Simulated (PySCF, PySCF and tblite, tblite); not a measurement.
# C₃H₉N: conformers and averaged spectra, part 2 of 3

PySCF and tblite. Atoms count from 0. The steps go on from the part before.

## (7) Couplings, conformer 1: B3LYP/pcJ-1

The job: settings as JSON, then the geometry in Å.

```
{"job": {"xc": "B3LYP", "basis": "pcJ-1", "kind": "j"}, "charge": 0, "multiplicity": 1}
C     -1.041627    -0.712782     0.408125
C     -0.192071    -0.002775    -0.645352
C      1.288524    -0.296240    -0.455215
N     -0.388100     1.438650    -0.692613
H     -2.113794    -0.510079     0.254759
H     -0.900411    -1.805380     0.383961
H     -0.774900    -0.362496     1.419998
H     -0.486193    -0.393855    -1.636888
H      1.882651     0.214710    -1.226176
H      1.495924    -1.375726    -0.503389
H      1.631515     0.064021     0.530140
H     -1.375238     1.655106    -0.820470
H     -0.127182     1.847121     0.205402
```

The log of the run:

```text
coarse grid: 9904 points
cycle   1  E = -174.4162576205  dE =  1.106e-01  |g| = 4.959e-01  |ddm| = 2.503e+00
cycle   2  E = -174.3825719206  dE =  3.369e-02  |g| = 6.318e-01  |ddm| = 9.473e-01
cycle   3  E = -174.4762704927  dE = -9.370e-02  |g| = 4.956e-02  |ddm| = 5.391e-01
cycle   4  E = -174.4765774195  dE = -3.069e-04  |g| = 2.943e-02  |ddm| = 5.335e-02
cycle   5  E = -174.4767595945  dE = -1.822e-04  |g| = 5.123e-03  |ddm| = 2.290e-02
cycle   6  E = -174.4767648217  dE = -5.227e-06  |g| = 1.263e-03  |ddm| = 4.916e-03
final grid: 92968 points
cycle   7  E = -174.5080866809  dE = -7.107e-05  |g| = 6.518e-03  |ddm| = 1.776e-02
cycle   8  E = -174.5080797533  dE =  6.928e-06  |g| = 8.407e-03  |ddm| = 1.182e-02
cycle   9  E = -174.5080972005  dE = -1.745e-05  |g| = 2.983e-04  |ddm| = 6.713e-03
cycle  10  E = -174.5080972042  dE = -3.736e-09  |g| = 2.470e-04  |ddm| = 3.773e-04
cycle  11  E = -174.5080972172  dE = -1.300e-08  |g| = 3.539e-05  |ddm| = 1.844e-04
cycle  12  E = -174.5080972175  dE = -2.255e-10  |g| = 1.239e-05  |ddm| = 3.441e-05
converged SCF energy = -174.5080972175

Indirect spin-spin couplings (Hz)
  i      j    bonds     total        FC       PSO       DSO        SD
  0 C    1 C    1     34.929    35.365    -0.644     0.208         -
  0 C    2 C    2      2.578     2.804    -0.219    -0.007         -
  0 C    3 N    2      1.897     1.412     0.416     0.013     0.056
  0 C    4 H    1    131.986   130.146     1.216     0.624         -
  0 C    5 H    1    129.196   127.378     1.202     0.616         -
  0 C    6 H    1    130.062   128.222     1.190     0.650         -
  0 C    7 H    2      0.393     0.503     0.039    -0.149         -
  0 C    8 H    3     10.819    10.869     0.423    -0.473         -
  0 C    9 H    3      1.083     1.111    -0.007    -0.020         -
  0 C   10 H    3      3.935     3.975    -0.016    -0.024         -
  0 C   11 H    3      1.329     1.348     0.019    -0.038         -
  0 C   12 H    3      1.959     2.006     0.019    -0.066         -
  1 C    2 C    1     39.341    39.789    -0.658     0.209         -
  1 C    3 N    1     -3.766    -3.153     0.204    -0.083    -0.734
  1 C    4 H    2     -3.512    -3.484     0.086    -0.114         -
  1 C    5 H    2     -1.682    -1.697     0.133    -0.118         -
  1 C    6 H    2     -4.588    -4.622     0.128    -0.094         -
  1 C    7 H    1    137.778   136.374     0.344     1.061         -
  1 C    8 H    2     -4.321    -4.303     0.096    -0.113         -
  1 C    9 H    2     -1.264    -1.254     0.106    -0.116         -
  1 C   10 H    2     -4.871    -4.891     0.121    -0.101         -
  1 C   11 H    2     -2.093    -2.087     0.321    -0.326         -
  1 C   12 H    2     -2.979    -3.074     0.390    -0.295         -
  2 C    3 N    2     -4.290    -4.457     0.133     0.002     0.032
  2 C    4 H    3     10.331    10.380     0.421    -0.471         -
  2 C    5 H    3      1.237     1.260     0.004    -0.026         -
  2 C    6 H    3      3.507     3.531     0.004    -0.027         -
  2 C    7 H    2     -3.828    -3.761     0.078    -0.146         -
  2 C    8 H    1    136.492   134.821     1.043     0.628         -
  2 C    9 H    1    131.451   129.610     1.215     0.625         -
  2 C   10 H    1    128.375   126.478     1.236     0.662         -
  2 C   11 H    3     12.256    12.313     0.569    -0.626         -
  2 C   12 H    3      1.926     1.942     0.023    -0.039         -
  3 N    4 H    3     -0.198    -0.257    -0.006     0.040     0.026
  3 N    5 H    3     -0.998    -1.095    -0.093     0.207    -0.017
  3 N    6 H    3     -0.664    -0.732    -0.004     0.047     0.024
  3 N    7 H    2     -4.069    -4.022    -0.118     0.064     0.007
  3 N    8 H    3     -1.471    -1.519     0.050    -0.017     0.015
  3 N    9 H    3     -8.793    -8.836    -0.151     0.201    -0.007
  3 N   10 H    3     -1.794    -1.767    -0.074     0.023     0.024
  3 N   11 H    1    -63.666   -60.275    -2.941    -0.253    -0.196
  3 N   12 H    1    -62.812   -59.382    -2.967    -0.267    -0.197
  4 H    5 H    2    -13.922   -14.029     2.602    -2.495         -
  4 H    6 H    2    -13.132   -13.253     2.534    -2.413         -
  4 H    7 H    3      4.052     4.146     0.321    -0.416         -
  4 H    8 H    4      3.727     3.806     1.766    -1.845         -
  4 H    9 H    4      0.264     0.361     1.478    -1.574         -
  4 H   10 H    4     -0.353    -0.256     1.520    -1.618         -
  4 H   11 H    4     -0.354    -0.335    -1.328     1.310         -
  4 H   12 H    4     -0.437    -0.263     0.637    -0.811         -
  5 H    6 H    2    -13.986   -14.094     2.528    -2.421         -
  5 H    7 H    3      2.442     2.534     0.296    -0.387         -
  5 H    8 H    4      0.277     0.369     1.498    -1.589         -
  5 H    9 H    4      0.290     0.284    -1.089     1.095         -
  5 H   10 H    4     -0.360    -0.245     0.525    -0.639         -
  5 H   11 H    4     -0.694    -0.566     1.585    -1.712         -
  5 H   12 H    4     -0.914    -0.779     1.656    -1.790         -
  6 H    7 H    3     13.547    13.677     2.697    -2.827         -
  6 H    8 H    4     -0.325    -0.239     1.542    -1.628         -
  6 H    9 H    4     -0.336    -0.227     0.528    -0.637         -
  6 H   10 H    4     -0.281    -0.306    -1.115     1.140         -
  6 H   11 H    4     -0.384    -0.217     0.604    -0.771         -
  6 H   12 H    4     -0.246    -0.216    -1.192     1.162         -
  7 H    8 H    3      3.770     3.865     0.293    -0.389         -
  7 H    9 H    3      3.734     3.830     0.277    -0.373         -
  7 H   10 H    3     14.055    14.183     2.719    -2.846         -
  7 H   11 H    3      2.550     2.678     0.530    -0.659         -
  7 H   12 H    3     16.838    16.965     3.547    -3.674         -
  8 H    9 H    2    -13.212   -13.297     2.698    -2.612         -
  8 H   10 H    2    -13.539   -13.644     2.528    -2.423         -
  8 H   12 H    4     -0.347    -0.215     0.557    -0.689         -
  9 H   10 H    2    -14.107   -14.221     2.516    -2.402         -
  9 H   11 H    4      4.128     4.232     2.091    -2.195         -
  9 H   12 H    4     -0.517    -0.410     1.726    -1.833         -
 10 H   11 H    4     -0.369    -0.245     1.986    -2.110         -
 11 H   12 H    2    -10.472   -11.182     4.742    -4.033         -
```

Wall time 16 s (1 thread of Arm Neoverse V1, shared host); peak memory 0.83 GiB.

In short: HOMO -6.50 eV, LUMO 1.05 eV; dipole 1.28 D.

## (8) Couplings, conformer 2: B3LYP/pcJ-1

The job: settings as JSON, then the geometry in Å.

```
{"job": {"xc": "B3LYP", "basis": "pcJ-1", "kind": "j"}, "charge": 0, "multiplicity": 1}
C      1.298068    -0.189422     0.222434
C     -0.212460    -0.018011     0.271954
C     -0.905196    -0.888048    -0.765731
N     -0.539461     1.376175     0.015397
H      1.587501    -1.235007     0.406796
H      1.680981     0.115563    -0.763991
H      1.794282     0.433679     0.984110
H     -0.553348    -0.361446     1.275148
H     -1.999611    -0.766712    -0.719822
H     -0.680772    -1.953670    -0.607410
H     -0.576981    -0.603370    -1.777608
H     -1.544958     1.522182     0.084496
H     -0.114879     1.974499     0.721734
```

The log of the run:

```text
coarse grid: 9904 points
cycle   1  E = -174.4157156565  dE =  1.197e-01  |g| = 5.016e-01  |ddm| = 2.513e+00
cycle   2  E = -174.3752191821  dE =  4.050e-02  |g| = 6.584e-01  |ddm| = 9.487e-01
cycle   3  E = -174.4768755053  dE = -1.017e-01  |g| = 4.648e-02  |ddm| = 5.552e-01
cycle   4  E = -174.4771118832  dE = -2.364e-04  |g| = 3.043e-02  |ddm| = 5.302e-02
cycle   5  E = -174.4773090135  dE = -1.971e-04  |g| = 3.863e-03  |ddm| = 2.411e-02
cycle   6  E = -174.4773117102  dE = -2.697e-06  |g| = 1.244e-03  |ddm| = 3.465e-03
final grid: 92968 points
cycle   7  E = -174.5082766456  dE = -7.165e-05  |g| = 6.750e-03  |ddm| = 1.985e-02
cycle   8  E = -174.5082686159  dE =  8.030e-06  |g| = 8.841e-03  |ddm| = 1.208e-02
cycle   9  E = -174.5082879910  dE = -1.938e-05  |g| = 3.063e-04  |ddm| = 6.956e-03
cycle  10  E = -174.5082879933  dE = -2.355e-09  |g| = 2.735e-04  |ddm| = 4.155e-04
cycle  11  E = -174.5082880090  dE = -1.567e-08  |g| = 3.364e-05  |ddm| = 2.100e-04
cycle  12  E = -174.5082880092  dE = -1.961e-10  |g| = 1.212e-05  |ddm| = 3.543e-05
converged SCF energy = -174.5082880092

Indirect spin-spin couplings (Hz)
  i      j    bonds     total        FC       PSO       DSO        SD
  0 C    1 C    1     39.566    39.985    -0.628     0.209         -
  0 C    2 C    2     -0.728    -0.525    -0.196    -0.007         -
  0 C    3 N    2     -5.383    -5.563     0.145     0.002     0.034
  0 C    4 H    1    131.436   129.606     1.203     0.627         -
  0 C    5 H    1    134.173   132.478     1.038     0.657         -
  0 C    6 H    1    130.197   128.311     1.249     0.636         -
  0 C    7 H    2     -0.060     0.039     0.042    -0.141         -
  0 C    8 H    3     11.450    11.498     0.426    -0.474         -
  0 C    9 H    3      2.095     2.121    -0.001    -0.025         -
  0 C   10 H    3      3.731     3.766    -0.014    -0.021         -
  0 C   11 H    3     12.390    12.449     0.568    -0.628         -
  0 C   12 H    3      1.135     1.136     0.025    -0.027         -
  1 C    2 C    1     39.581    40.000    -0.628     0.209         -
  1 C    3 N    1     -4.614    -3.952     0.153    -0.084    -0.731
  1 C    4 H    2     -1.370    -1.361     0.102    -0.112         -
  1 C    5 H    2     -5.204    -5.243     0.135    -0.095         -
  1 C    6 H    2     -3.851    -3.821     0.091    -0.121         -
  1 C    7 H    1    132.681   131.207     0.406     1.068         -
  1 C    8 H    2     -3.858    -3.829     0.091    -0.120         -
  1 C    9 H    2     -1.365    -1.355     0.102    -0.112         -
  1 C   10 H    2     -5.203    -5.243     0.134    -0.095         -
  1 C   11 H    2     -2.109    -2.132     0.350    -0.326         -
  1 C   12 H    2     -2.116    -2.140     0.350    -0.326         -
  2 C    3 N    2     -5.412    -5.593     0.145     0.002     0.034
  2 C    4 H    3      2.117     2.143    -0.002    -0.024         -
  2 C    5 H    3      3.701     3.736    -0.013    -0.022         -
  2 C    6 H    3     11.446    11.494     0.426    -0.474         -
  2 C    7 H    2     -0.036     0.063     0.042    -0.141         -
  2 C    8 H    1    130.215   128.331     1.248     0.636         -
  2 C    9 H    1    131.414   129.583     1.203     0.627         -
  2 C   10 H    1    134.179   132.484     1.038     0.656         -
  2 C   11 H    3      1.106     1.108     0.028    -0.029         -
  2 C   12 H    3     12.390    12.449     0.568    -0.628         -
  3 N    4 H    3     -7.835    -7.891    -0.139     0.202    -0.008
  3 N    5 H    3     -1.231    -1.283     0.045    -0.009     0.015
  3 N    6 H    3     -1.587    -1.546    -0.080     0.015     0.024
  3 N    7 H    2      0.679     0.630    -0.117     0.126     0.038
  3 N    8 H    3     -1.609    -1.568    -0.079     0.014     0.024
  3 N    9 H    3     -7.848    -7.903    -0.139     0.202    -0.008
  3 N   10 H    3     -1.213    -1.266     0.046    -0.008     0.015
  3 N   11 H    1    -64.076   -60.681    -2.939    -0.258    -0.198
  3 N   12 H    1    -64.066   -60.672    -2.939    -0.258    -0.198
  4 H    5 H    2    -13.156   -13.245     2.613    -2.525         -
  4 H    6 H    2    -14.050   -14.163     2.595    -2.482         -
  4 H    7 H    3      2.330     2.417     0.217    -0.304         -
  4 H    8 H    4      0.178     0.273     1.489    -1.584         -
  4 H   10 H    4     -0.382    -0.267     0.538    -0.653         -
  4 H   11 H    4      4.064     4.171     2.098    -2.205         -
  4 H   12 H    4     -0.370    -0.256     1.654    -1.768         -
  5 H    6 H    2    -13.460   -13.569     2.524    -2.416         -
  5 H    7 H    3     13.408    13.522     2.723    -2.838         -
  5 H    8 H    4     -0.371    -0.278     1.534    -1.627         -
  5 H    9 H    4     -0.381    -0.267     0.547    -0.662         -
  5 H   10 H    4     -0.256    -0.291    -1.170     1.204         -
  5 H   11 H    4     -0.359    -0.233     2.001    -2.127         -
  5 H   12 H    4     -0.318    -0.190     0.603    -0.731         -
  6 H    7 H    3      4.212     4.324     0.307    -0.419         -
  6 H    8 H    4      3.725     3.807     1.768    -1.850         -
  6 H    9 H    4      0.169     0.264     1.487    -1.582         -
  6 H   10 H    4     -0.366    -0.273     1.536    -1.629         -
  6 H   12 H    4     -0.218    -0.246    -1.386     1.414         -
  7 H    8 H    3      4.181     4.294     0.313    -0.425         -
  7 H    9 H    3      2.347     2.434     0.212    -0.299         -
  7 H   10 H    3     13.415    13.529     2.723    -2.837         -
  7 H   11 H    3      2.522     2.710     0.555    -0.744         -
  7 H   12 H    3      2.473     2.663     0.562    -0.751         -
  8 H    9 H    2    -14.039   -14.152     2.596    -2.483         -
  8 H   10 H    2    -13.477   -13.585     2.524    -2.415         -
  8 H   11 H    4     -0.216    -0.243    -1.383     1.410         -
  9 H   10 H    2    -13.145   -13.233     2.613    -2.525         -
  9 H   11 H    4     -0.372    -0.258     1.652    -1.766         -
  9 H   12 H    4      4.061     4.168     2.098    -2.205         -
 10 H   11 H    4     -0.318    -0.190     0.617    -0.746         -
 10 H   12 H    4     -0.367    -0.241     1.997    -2.123         -
 11 H   12 H    2    -10.244   -10.939     4.866    -4.171         -
```

Wall time 16 s (1 thread of Arm Neoverse V1, shared host); peak memory 0.83 GiB.

This run: HOMO -6.50 eV, LUMO 1.02 eV; dipole 1.35 D.

## (9) The ensemble: properties at PBE0/pcSseg-1 in chloroform

The job: settings as JSON, then the geometry in Å.

```
{"job": {"study": "conf", "smiles": "CC(C)N", "search": {"seed": 2814, "n_embed": 60, "ff_keep": 14, "window": 3.0, "nmax": 4, "temps": [250, 273.15, 298.15, 323.15, 373.15], "t_ref": 298.15, "order": 0.001, "geom": true}, "level": {"nmr": {"xc": "PBE0", "basis": "pcSseg-1", "solvent": "chloroform"}, "j": {"xc": "B3LYP", "basis": "pcJ-1"}}, "kind": "conf"}, "charge": 0, "multiplicity": 1}
C     -1.041627    -0.712782     0.408125
C     -0.192071    -0.002775    -0.645352
C      1.288524    -0.296240    -0.455215
N     -0.388100     1.438650    -0.692613
H     -2.113794    -0.510079     0.254759
H     -0.900411    -1.805380     0.383961
H     -0.774900    -0.362496     1.419998
H     -0.486193    -0.393855    -1.636888
H      1.882651     0.214710    -1.226176
H      1.495924    -1.375726    -0.503389
H      1.631515     0.064021     0.530140
H     -1.375238     1.655106    -0.820470
H     -0.127182     1.847121     0.205402
```

The log of the run:

```text
conformer  sym    E(xTB)   E(DFT)   G(298.15 K)  weight  dipole/D
    1     C1      0.000    0.000    0.000   0.6137    1.578
    2     Cs      1.050    0.031    0.274   0.3864    1.640

mean shielding (ppm) by class
class atoms           250 K   273.15 K   298.15 K   323.15 K   373.15 K
  0 C  0,2          157.228    157.222    157.217    157.213    157.207
  1 C  1            139.704    139.701    139.699    139.696    139.693
  2 N  3            209.899    209.892    209.886    209.881    209.873
  3 H  4,5,6         30.253     30.252     30.252     30.252     30.252
  4 H  7             28.412     28.413     28.414     28.415     28.417
  5 H  11,12         30.779      30.78     30.781     30.781     30.782
```

The search (ETKDG and KDG, MMFF94s, GFN2-xTB) embedded 60 structures, kept 2 distinct ones after the force field and 2 after xTB; 2 were carried on (window 3.0 kcal/mol at the search's own energies). Energies: PBE0/pcSseg-1 in chloroform with D3(BJ).

The conformers at 298 K:

```
no.  group  mirror pair  ΔE xTB  ΔE DFT    ΔG  weight (%)  μ (D)  C0–C1–N3–H11 (°)     A, B, C (GHz)
  1     C1          yes    0.00    0.00  0.00        61.4   1.58               -55  8.24, 7.97, 4.68
  2     Cs           no    1.05    0.03  0.27        38.6   1.64              -178  8.41, 8.01, 4.69
```

Energies in kcal/mol. ΔG holds xTB vibrations and rotation, symmetry numbers and mirror pairs.

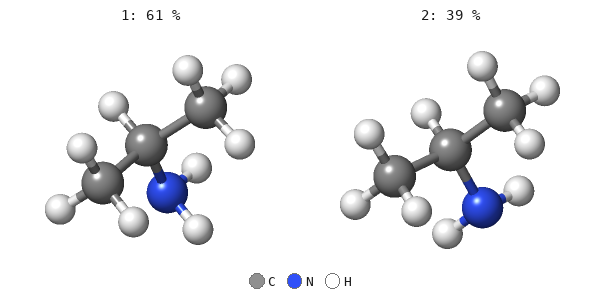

Conformers, most populated first.

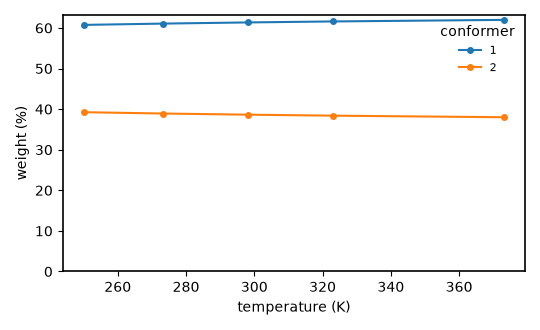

Weights against temperature.

Other ways of weighting, at the same temperature:

```
                                  scheme    1   2  mean μ (D)
                         DFT free energy   61  39        1.60
            DFT energy, symmetry counted   68  32        1.60
                        DFT energy alone   51  49        1.61
            xTB energy, symmetry counted   92   8        1.58
                         xTB free energy   90  10        1.58
                   lowest conformer only  100   0        1.58
                           equal weights   50  50        1.61
conformers found from three starts alone  100   0        1.58
```

Shifts against references run at the same level (13C TMS 185.2, 15N NH3 267.8, 1H TMS 31.25 ppm of shielding), by class of atoms, at 298 K:

```csv
atoms,environment,no. 1,no. 2,average,measured
C1,sp3 CH bonded to N,45.8,44.9,45.5,43.0
"C0, C2",methyl carbon,28.6,26.9,27.9,26.5
H7,hydrogen on an sp3 CH bonded to N,2.68,3.08,2.83,3.07
"H4, H5, H6 and 3 more",hydrogen on a methyl carbon,1.02,0.96,1.00,1.03
"H11, H12",hydrogen on an amine nitrogen,0.38,0.61,0.47,–
N3,amine nitrogen,58.7,56.6,57.9,–
```

Measured: solution, not stated per compound (mostly CDCl3 or CCl4); Pretsch, Buehlmann, Badertscher, Structure Determination of Organic Compounds, 4th ed. (2009).

Couplings (Hz, B3LYP/pcJ-1; one pair named for each class), from conformers that hold 100 % of the weight:

```
   pair  bonds  no. 1  no. 2  average
  C1–H7      1  137.8  132.7    135.8
  C0–H4      1  131.3  131.9    131.5
 N3–H11      1  -63.2  -64.1    -63.6
  C0–C1      1   37.1   39.6     38.1
  C1–N3      1   -3.8   -4.6     -4.1
  H4–H5      2  -13.7  -13.6    -13.6
H11–H12      2  -10.5  -10.2    -10.4
  C1–H4      2   -3.4   -3.5     -3.4
  C0–N3      2   -1.2   -5.4     -2.8
 C1–H11      2   -2.5   -2.1     -2.4
  N3–H7      2   -4.1    0.7     -2.2
  C0–H7      2   -1.7   -0.1     -1.1
 H7–H11      3    9.7    2.5      6.9
  H4–H7      3    6.9    6.7      6.8
  C0–H8      3    5.2    5.8      5.4
 C0–H11      3    4.4    6.8      5.3
  N3–H4      3   -2.3   -3.5     -2.8
```

Effective distances for nuclear Overhauser effects, ⟨r⁻⁶⟩^(−1/6) over all pairs of two classes (Å): H7···H11 2.51; H4···H7 2.60; H4···H11 3.01.

[end of part 2 of 3]
